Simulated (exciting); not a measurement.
The O K edge of atom 3 in SrHfO3, space group P4mm, with 1 Hf at 2.04 Å and 1 Hf at 2.10 Å (linear, site symmetry 4mm), was computed at 2 levels: exchange and screened direct term (singlet BSE) and independent particles. Common settings: exciting, all-electron LAPW+lo, LDA, 4×4×3 shifted k points, 36 conduction bands, |G+q| up to 3 bohr⁻¹, full RPA screening with nempty = 61, Lorentzian half width 0.45 eV.

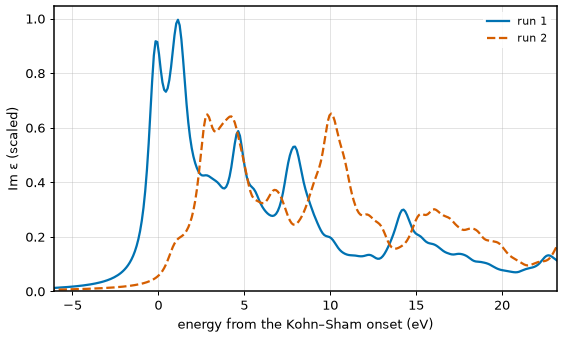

Energy from the Kohn–Sham onset, core level to the lowest empty state found on the meshes used; all runs on one relative scale.

Q: Which run is which, and why?

Run 1: exchange and screened direct term (singlet BSE); highest local maximum in the window at 1.1 eV. Run 2: independent particles; highest local maximum in the window at 10.1 eV. The attractive direct term pulls weight down: the curves pass 0.15 at -1.3 and 0.8 eV in the order of the runs. Fine structure above the first lines is partly noise of the 48-point mesh.

Wall times in the study that this comes from, which may hold more runs than are used here (exciting, LDA, LAPW, SrHfO3, 5 atoms), on shared hosts:

| run | k-mesh | empty bands | hardware | runs | wall time |
| --- | --- | --- | --- | --- | --- |
| SCF | 4×4×4 | – | 4 MPI ranks of Arm Neoverse V1 | 2 | 2.1 to 2.5 min each |
| core-level BSE | 4×4×3 | 36 | 4 MPI ranks of Arm Neoverse V1 | 1 | 17 min |
| core-level BSE, from stored matrix elements | 4×4×3 | 36 | 4 MPI ranks of Arm Neoverse V1 | 1 | 11 min |
| independent-particle core spectrum, from stored matrix elements | 4×4×3 | 36 | 4 threads of Arm Neoverse V1 | 1 | 3 s |
| core-level BSE without the direct term, from stored matrix elements | 4×4×3 | 36 | 4 threads of Arm Neoverse V1 | 1 | 24 s |
| SCF (altered settings) | 4×4×4 | – | 4 MPI ranks of Arm Neoverse V1 | 1 | 2.5 min |
| core-level BSE (altered settings) | 2×2×2 | 36 | 4 MPI ranks of Arm Neoverse V1 | 1 | 2.2 min |

Each time is that of one step. Some steps read the files of earlier runs, which need not all be listed here.

[Hosts, paths, dates, database ids (printed as entryN), source tags and the programs' standing remarks are cut or masked in the printed files.]
